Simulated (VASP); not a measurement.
# Bands of TiSe along high-symmetry lines

TiSe (space group P6₃/mmc, No. 194), a = 3.511 Å and c = 6.136 Å. The bands below were taken from a PBEsol calculation by VASP (10 × 10 × 5 k-points). Zero is the Fermi level.

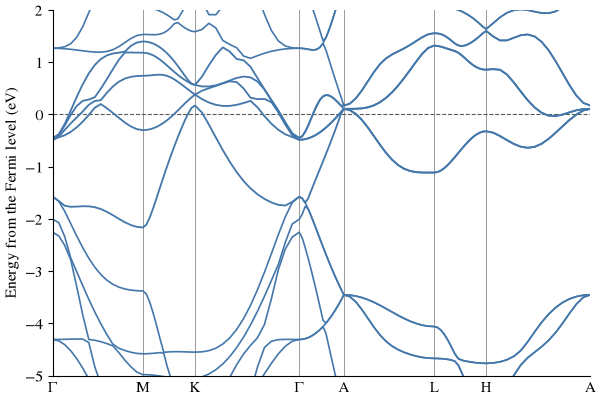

Five bands cross the Fermi level on these lines, so there is no gap. The lowest of them runs from −2.16 eV at M to 0.17 eV at K. Another, higher up, runs from −1.11 eV at L to 0.38 eV at K. The run leaves out spin–orbit coupling, which splits some of these bands by up to a few tenths of an eV.

Run time: 22 s on 4 MPI ranks of Intel Xeon 6975P-C (Granite Rapids), shared host (VASP, SCF and bands, PBEsol, TiSe, 4 atoms, k-mesh 10×10×5, cutoff 400 eV).
